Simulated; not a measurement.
**A series of single points on GaP**

System: GaP (P6₃mc, 4 atoms in the cell).
Method: DFT PBE, scalar-relativistic, plane waves, PAW, PAW set soft_1, no spin polarisation.

The 7 runs differ only in the geometry, by a strain of the cell at fixed fractional positions. Against run 4, the strain is εzz = η. The structure derives from a Materials Project entry.

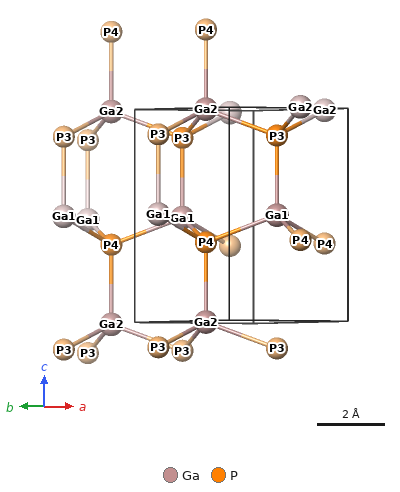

Figure 1. The structure of run 4 (ball-and-stick view of the cell of the calculation, repeated 1 × 2 × 1, seen at an oblique angle; neighbours outside the cell are drawn fainter; atoms are numbered from 1 in the order of the input).

### Input of run 4
```yaml
crystal:
  lattice:
    - [3.765, 0.0, 0.0]
    - [-1.8825, 3.2605856452, 0.0]
    - [0.0, 0.0, 6.3942652649]
  atoms:
    - { symbol: Ga, position: [0.6666666667, 0.3333333333, 0.4999502684] }
    - { symbol: Ga, position: [0.3333333333, 0.6666666667, 0.9999502684] }
    - { symbol: P, position: [0.6666666667, 0.3333333333, 0.8740497316] }
    - { symbol: P, position: [0.3333333333, 0.6666666667, 0.3740497316] }
basis:
  ecutwfc: 420
kpoints:
  mp_grid: { grid: [9, 9, 4] }
hamiltonian:
  xc: pbe
  pseudopotentials: { kind: paw, paw: { folder: soft_1 } }
scf:
  occupations: { method: gaussian, width: 0.05 }
output:
  forces: true
  stress: true
  eigenvalues: true
```

Command:
```bash
dft run input.yaml --threads 1 --pin off --max-ram 2048MiB --backend cpu --events-out ev --progress --plain --runs-dir out
```

Run 5 differs from it as follows:
```diff
-    - [0.0, 0.0, 6.3942652649]
+    - [0.0, 0.0, 6.65]
```

### Results, with one run withheld

| run | strain parameter η (%) | free energy per atom, from the lowest run given (meV) | pressure (GPa) | gap on the mesh (eV) |
| --- | --- | --- | --- | --- |
| 1 | −11.9993 | 301.80 | 24.34 | 0.73 |
| 2 | −8.0004 | 122.03 | 15.94 | 1.12 |
| 3 | −3.9999 | 30.38 | 9.88 | 1.41 |
| 4 | 0.0000 | 0.00 | 5.52 | 1.58 |
| 5 | 3.9994 | ? | ? | ? |
| 6 | 7.9999 | 50.79 | 0.18 | 0.75 |
| 7 | 12.0004 | 107.89 | −1.37 | 0.32 |

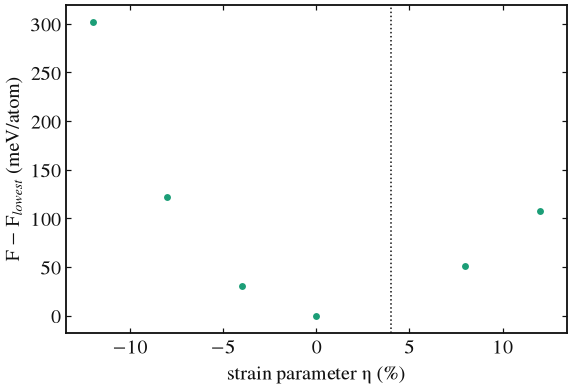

Figure 2. Free energy per atom of the runs given; the dotted line marks run 5.

Fit the runs given and predict run 5.

A cubic polynomial in the coordinate, fitted to the 6 runs given, misses them by at most 3.00 meV per atom. With x = η + 0.6665, it reads F = −0.75597 − 3.578 x + 1.5214 x² − 0.044905 x³ (meV per atom). At run 5 it gives 11.11 meV per atom, and the run itself gives 11.46. The fit has its minimum at η = 0.5780 %. The gap on the mesh lies between 0.32 eV (run 7) and 1.58 eV (run 4); run 5 has 1.29 eV. These are gaps of this functional on this mesh, which can miss the band edges; they aren't the measured gap.

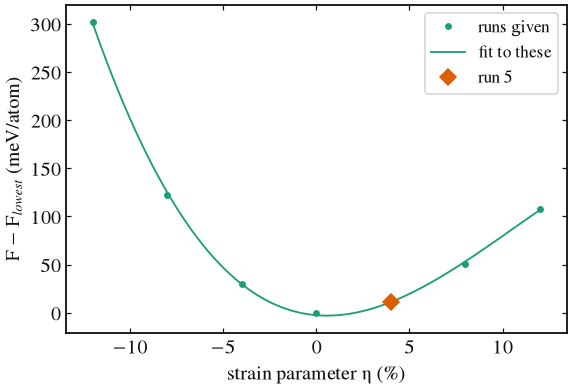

Figure 3. The fit and the withheld run.

### Output, shortened to warnings, some set-up lines, iterations and results (run 5)
```
Basis set: ecut = 420 eV, 1607 PW (Γ), exchange–correlation on 54×54×90 points (8 copies of the dense FFT grid, shifted against one another)
Symmetry: 12 space group operations
k-points: 36 of 324 (time reversal used)
Initial density: superposition of atomic densities (chi_scale 0.1, normalization cell, long waves kept (reshape's long-wave potential 0.00 eV rms))
[...]
SCF iter   1: F=—  HF=-9079.261380 eV  |F-HF|=—  |Δ(HF+E_count)|=         —  Δρ=4.65e-2  dr2=1.47e0  ethr=3.10e-3  ⟨swp⟩=6.8  Hψ=4165  notcnv=0
SCF iter   2: F=—  HF=-9078.995432 eV  |F-HF|=—  |Δ(HF+E_count)|=   2.66e-1  Δρ=2.64e-2  dr2=4.20e-1  ethr=3.10e-3  ⟨swp⟩=2.0  Hψ=1224  notcnv=0
SCF iter   3: F=—  HF=-9078.944439 eV  |F-HF|=—  |Δ(HF+E_count)|=   5.10e-2  Δρ=4.92e-3  dr2=2.20e-2  ethr=1.17e-3  ⟨swp⟩=3.0  Hψ=1587  notcnv=0
SCF iter   4: F=—  HF=-9078.934288 eV  |F-HF|=—  |Δ(HF+E_count)|=   1.02e-2  Δρ=2.26e-3  dr2=6.08e-3  ethr=6.12e-5  ⟨swp⟩=2.0  Hψ=1585  notcnv=0
SCF iter   5: F=—  HF=-9078.934489 eV  |F-HF|=—  |Δ(HF+E_count)|=   2.00e-4  Δρ=9.39e-4  dr2=9.21e-4  ethr=1.69e-5  ⟨swp⟩=2.0  Hψ=1539  notcnv=0
SCF iter   6: F=—  HF=-9078.935674 eV  |F-HF|=—  |Δ(HF+E_count)|=   1.19e-3  Δρ=1.41e-4  dr2=2.31e-5  ethr=2.56e-6  ⟨swp⟩=2.0  Hψ=1105  notcnv=0
SCF iter   7: F=—  HF=-9078.935744 eV  |F-HF|=—  |Δ(HF+E_count)|=   7.01e-5  Δρ=3.59e-5  dr2=1.09e-6  ethr=6.42e-8  ⟨swp⟩=2.3  Hψ=1261  notcnv=0
SCF iter   8: F=-9078.935749 eV  HF=-9078.935749 eV  |F-HF|=7.24e-8  |Δ(HF+E_count)|=   4.18e-6  Δρ=6.20e-6  dr2=3.21e-8  ethr=2.78e-10  ⟨swp⟩=6.2  Hψ=4642  notcnv=0
SCF 1 converged in 8 iterations: F = -9078.935749 eV  dr2 = 3.21e-8
SCF converged after 8 iterations
Free energy (F): -9078.935749 eV
Harris-Foulkes:  -9078.935749 eV  (|F-HF|=7.24e-8)
Internal energy: -9078.935749 eV  (E = F + TS)
E sigma→0 (E₀):  -9078.935749 eV
Fermi energy:    7.786312 eV
--- Per-component energies (eV) ---
  E_band       = -120.279836
  E_kinetic    = 361.419796
  E_local      = -3371.738613  (includes V_loc(G=0)·N_el)
  E_nonlocal   = -120.224906
  E_hartree    = 2037.882138
  E_xc         = -272.566268
  E_vxc        = -234.163727  (∫ρ·V_xc dr)
  E_paw        = -5100.429490  (= ΣΔE_a)
  E_vpaw       = -831.335432  (= ΣTr[D̂ρ^β])
  E_aug_tail   = -0.000370  (compensation charges beyond the density's cutoff)
  E_ewald      = -2613.278035
  E_smearing   = -0.000000  (= −TS)
  E_closure    = -0.000000  (closes the sum)
  Σ components = -9078.935749   (vs F -9078.935749, Δ=0.00e0)
--- Forces (eV/Å), atoms counted from 1 ---
  atom   1  Ga     0.00000000    -0.00000000     0.44739439
  atom   2  Ga     0.00000000     0.00000000     0.44739439
  atom   3  P      0.00000000     0.00000000    -0.44741721
  atom   4  P     -0.00000000    -0.00000000    -0.44741721
  max |Σ_I F_I| component: 4.56e-5 eV/Å
--- Stress (GPa, compression-positive) ---
        6.385119       0.000000       0.000000
        0.000000       6.385119      -0.000000
       -0.000000       0.000000      -5.583861
  P = ⅓ Tr σ = 2.3955 GPa (23.955 kbar)
```

Cost: 7 timed runs behind this (PBE single point; inputs of 4 atoms) took 12 to 13 s of wall time each (median 13 s), on one thread of Arm Neoverse N1. The hosts were shared with other jobs. The program was a development build.
